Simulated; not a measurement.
# Magnetic order in a calculation of MnPd₃

MnPd₃ (space group P6₃/mmc, No. 194). Collinear spins, PBEsol. Red arrows stand for moments up, blue ones for moments down; the arrows' direction in space is only a way to draw them. Other atoms are drawn small. Thin lines mark a cell that repeats in the calculation.

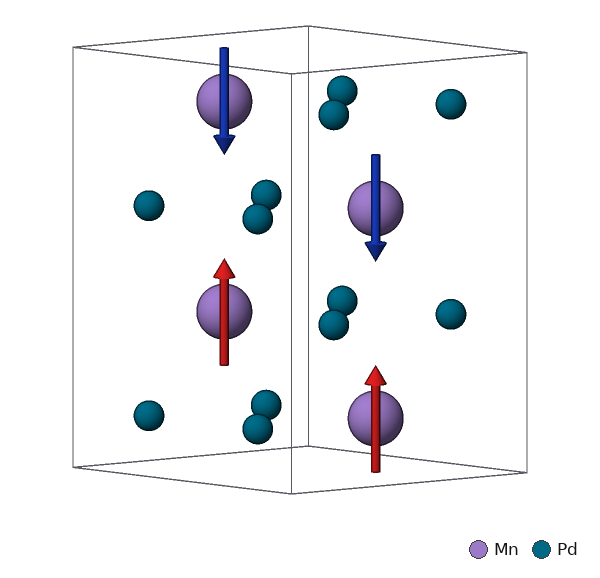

The Mn atoms carry 3.90 μB each, as the program attributes them to the atoms. Counted once each, as many moments point up as down, so the order is antiferromagnetic. Seen from any one Mn atom, of the 6 Mn at 3.91 Å, 3 are parallel and 3 antiparallel; both Mn at 4.50 Å are antiparallel; all six Mn at 5.54 Å are parallel. One run doesn't tell whether another order has a lower energy.

Cost of the run (SCF, PBEsol, spin-polarised, MnPd3, 16 atoms, k-mesh 8×8×4, cutoff 420 eV): 26 s of wall time on 4 threads of Intel Xeon Platinum 8559C (Emerald Rapids), shared host.
